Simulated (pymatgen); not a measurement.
# VO₂: X-ray powder diffraction

VO₂, monoclinic, space group P2₁/c (No. 14); a = 5.356 Å, b = 4.525 Å, c = 5.382 Å and β = 115.2°. The X-ray powder pattern was calculated from the crystal structure from 2° to 25° for X-rays of 0.6887 Å (kinematic theory, neutral, spherical atoms, the atoms at rest). Lines under 0.5 % of the strongest are left out.

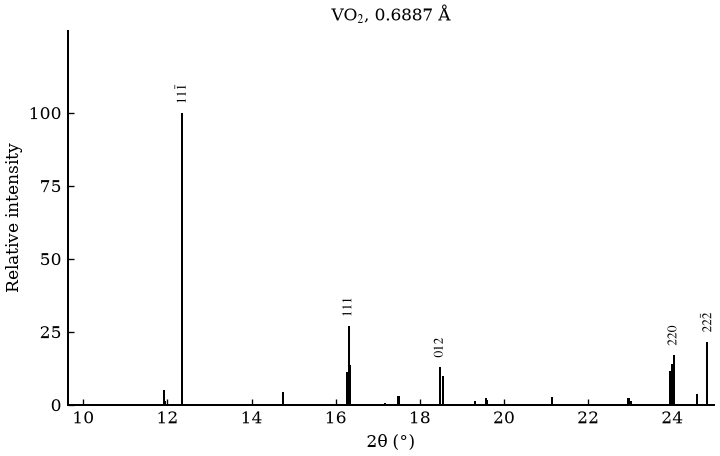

The strongest line is (111̄) at 2θ = 12.34°, which by Bragg's law belongs to a spacing of 3.203 Å. The next strongest, (111) at 16.31°, reaches 27 % of it. (220) and (311̄) lie only 0.010° apart near 24.0°, so a laboratory diffractometer would show them as one peak. Towards low angles the pattern ends with (011) at 11.93°, from planes 3.315 Å apart.

The nine strongest lines:

```
2θ (°)  d (Å)   hkl  planes  relative intensity
 12.34  3.203  111̄       4                 100
 16.31  2.427   111       4                  27
 16.34  2.423   200       2                  13
 18.48  2.144   012       4                  13
 23.94  1.661  113̄       4                  12
 23.98  1.657   022       4                  14
 24.04  1.654   220       4                  17
 24.05  1.653  311̄       4                  17
 24.83  1.601  222̄       4                  22
```

Run time: 1.5 s on 1 thread of Arm Neoverse V2, shared host (pymatgen, X-ray powder pattern, VO2).
